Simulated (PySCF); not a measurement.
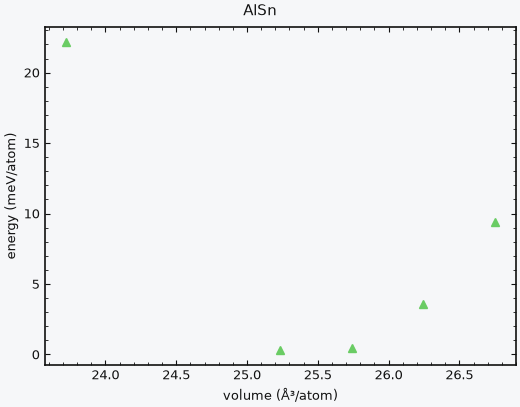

Plotted: energy against volume for AlSn, space group P-6m2 (No. 187).

Cell as given: a = 4.198 Å, b = 4.198 Å, c = 3.307 Å, α = 90.00°, β = 90.00°, γ = 120.00°; 2 atoms.

Method: periodic DFT in Gaussian orbitals, no spin polarisation; energies at scaled volumes of the given cell, shape and fractions fixed, counted from the fit's minimum, third-order Birch-Murnaghan fit (PySCF 2.14.0). Level: PBEsol.

- k mesh: 7×7×8
- occupations: Fermi–Dirac
- smearing width: 0.05 eV
- potentials: DZVP MOLOPT SR/GTH PBE
- density cutoff: 50 Ha
- program settings: basis Al DZVP-MOLOPT-SR-GTH-q3, basis Sn DZVP-MOLOPT-SR-GTH-q4

The points at volume 24.23 Å³/atom and 24.73 Å³/atom are left out of the plot. What values does the calculation give there?

| volume (Å³/atom) | energy (meV/atom) |
| --- | --- |
| 24.23 | 10.81 |
| 24.73 | 3.68 |

Limits of the calculation: shape and atomic fractions are frozen while scaling, which makes layered, chain and framework solids too stiff.

Cost: the PySCF run behind this (2 atoms in its input) took 16 min of wall time on 2 threads of Intel Xeon at 2.5 GHz (Skylake/Cascade Lake). The host was shared with other jobs.
